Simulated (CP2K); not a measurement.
# TiTe: 6 runs along one coordinate

System: TiTe (P6₃/mmc, 4 atoms in the cell).
Method: Kohn-Sham DFT of a periodic cell, PBEsol, GTH-PBE with UZH-TZVP basis, no spin polarisation (CP2K 2026.2).

The 6 runs differ only in the geometry, by an even scaling of the cell at fixed fractional positions. The structure derives from an entry of the Crystallography Open Database.

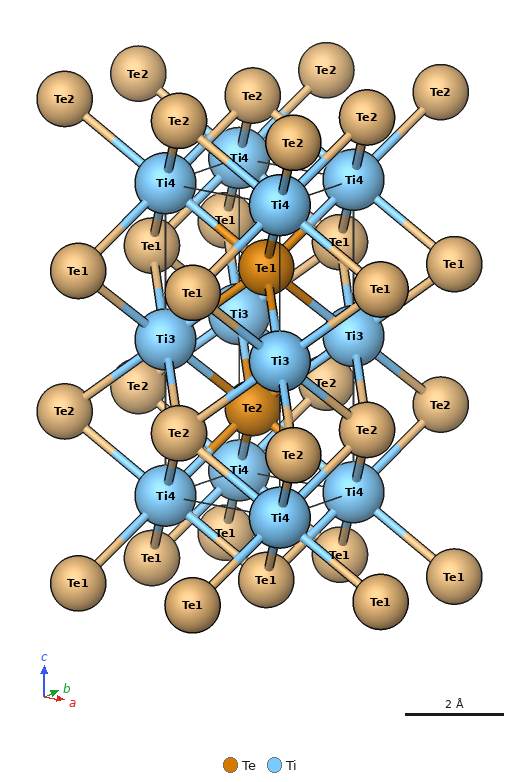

Figure 1. The structure of run 4 (ball-and-stick view of the cell of the calculation, seen slightly off an axis; neighbours outside the cell are drawn fainter; atoms are numbered from 1 in the order of the input). An atom can appear more than once, as a periodic image.

### Input of run 4
```
&GLOBAL
  PROJECT tite_eos
  RUN_TYPE ENERGY_FORCE
  PRINT_LEVEL LOW
&END GLOBAL
&FORCE_EVAL
  METHOD QS
  STRESS_TENSOR ANALYTICAL
  &DFT
    BASIS_SET_FILE_NAME BASIS_MOLOPT_UZH
    POTENTIAL_FILE_NAME POTENTIAL_UZH
    WFN_RESTART_FILE_NAME previous-RESTART.kp
    &MGRID
      CUTOFF 450
      REL_CUTOFF 60
      NGRIDS 4
    &END MGRID
    &QS
      METHOD GPW
      EPS_DEFAULT 1.0E-10
    &END QS
    &KPOINTS
      SCHEME MONKHORST-PACK 8 8 4
      GAMMA_CENTERED T
      SYMMETRY T
      SYMMETRY_BACKEND SPGLIB
    &END KPOINTS
    &SCF
      SCF_GUESS RESTART
      EPS_SCF 1.0E-6
      MAX_SCF 100
      ADDED_MOS 20
      CHOLESKY OFF
      EPS_EIGVAL 1.0E-7
      &DIAGONALIZATION ON
        ALGORITHM STANDARD
      &END DIAGONALIZATION
      &MIXING ON
        METHOD BROYDEN_MIXING
        ALPHA 0.4
        BETA 1.5
        NBUFFER 8
      &END MIXING
      &SMEAR ON
        METHOD FERMI_DIRAC
        ELECTRONIC_TEMPERATURE 580.23
      &END SMEAR
    &END SCF
    &XC
      &XC_FUNCTIONAL
        &GGA_X_PBE_SOL
        &END GGA_X_PBE_SOL
        &GGA_C_PBE_SOL
        &END GGA_C_PBE_SOL
      &END XC_FUNCTIONAL
    &END XC
    &PRINT
      &KPOINTS ON
      &END KPOINTS
      &MULLIKEN ON
      &END MULLIKEN
      &MO ON
        ENERGIES T
        OCCUPATION_NUMBERS T
        &EACH
          QS_SCF 0
        &END EACH
        ADD_LAST NUMERIC
      &END MO
    &END PRINT
  &END DFT
  &SUBSYS
    &CELL
      A 3.8674444501 0.0000000000 0.0000000000
      B -1.9337222251 3.3493051415 0.0000000000
      C 0.0000000000 0.0000000000 6.4454052093
      PERIODIC XYZ
    &END CELL
    &COORD
      SCALED
      Te  0.6666666667 0.3333333333 0.7500000000
      Te  0.3333333333 0.6666666667 0.2500000000
      Ti  0.0000000000 0.0000000000 0.5000000000
      Ti  0.0000000000 0.0000000000 0.0000000000
    &END COORD
    &KIND Te
      BASIS_SET TZVP-MOLOPT-PBE-GTH-q6
      POTENTIAL GTH-PBE-q6
    &END KIND
    &KIND Ti
      BASIS_SET TZVP-MOLOPT-PBE-GTH-q12
      POTENTIAL GTH-PBE-q12
    &END KIND
    &PRINT
      &ATOMIC_COORDINATES ON
      &END ATOMIC_COORDINATES
      &CELL ON
      &END CELL
    &END PRINT
  &END SUBSYS
  &PRINT
    &FORCES ON
    &END FORCES
    &STRESS_TENSOR ON
    &END STRESS_TENSOR
  &END PRINT
&END FORCE_EVAL
```

Command:
```bash
OMP_NUM_THREADS=1 mpirun -n 3 cp2k.psmp -i tite_eos.inp -o tite_eos.out
```

Run 5 differs from it as follows:
```diff
-      A 3.8674444501 0.0000000000 0.0000000000
-      B -1.9337222251 3.3493051415 0.0000000000
-      C 0.0000000000 0.0000000000 6.4454052093
+      A 3.8925584295 0.0000000000 0.0000000000
+      B -1.9462792147 3.3710544856 0.0000000000
+      C 0.0000000000 0.0000000000 6.4872596627
```

### Results, with one run withheld

```tsv
run	volume per atom (Å³)	free energy per atom, from the lowest run given (meV)	pressure (GPa)
1	19.235	95.16	14.23
2	19.644	62.84	11.13
3	20.054	38.02	8.34
4	20.872	7.96	3.57
5	21.281	?	?
6	21.691	0.00	−0.32
```

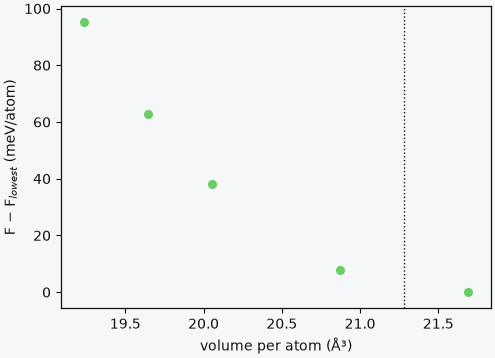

Figure 2. Free energy per atom of the runs given; the dotted line marks run 5.

What should run 5 give?

A cubic polynomial in V^(−2/3) (the Birch–Murnaghan form), fitted to the 5 runs given, misses them by at most 0.02 meV per atom. With x = V^(−2/3) − 0.13452 Å⁻², it reads F = 27.733 + 9877.4 x + 8.8274e+05 x² + 1.0155e+06 x³ (meV per atom). At run 5 it gives 1.50 meV per atom, and the run itself gives 1.50. The slope of the fit gives a pressure −dF/dV of 1.53 GPa there, and the run prints 1.52 GPa. The fit has its minimum at 21.616 Å³ per atom, where V d²F/dV² gives 94.7 GPa. Cell shape and fractional positions are held, so this is the stiffness under even scaling; the relaxed bulk modulus wasn't computed.

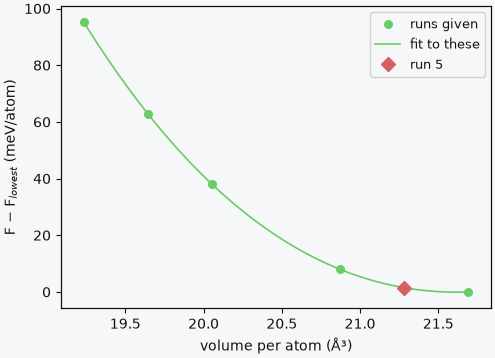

Figure 3. The fit and the withheld run.

### Some lines of the output (run 5)
```
[...]
 CELL| Volume [angstrom^3]:                                            85.125994
 CELL_REF| Volume [angstrom^3]:                                        85.125994
                        Smear method:                                FERMI_DIRAC
  Step     Update method      Time    Convergence         Total energy    Change
  Fermi energy:                                                 0.35514144005972
  Total energy:                                              -132.31212734525812
  Total energy (extrapolated to T->0):                       -132.31147604114628
 MO| E(Fermi):            0.355141 a.u.          9.663890 eV
```

Time and hardware: 6 timed runs behind this (PBEsol single point; inputs of 4 atoms) took 21 to 34 s of wall time each (median 23 s), on 3 MPI ranks of Arm Neoverse V2. The hosts were shared with other jobs.
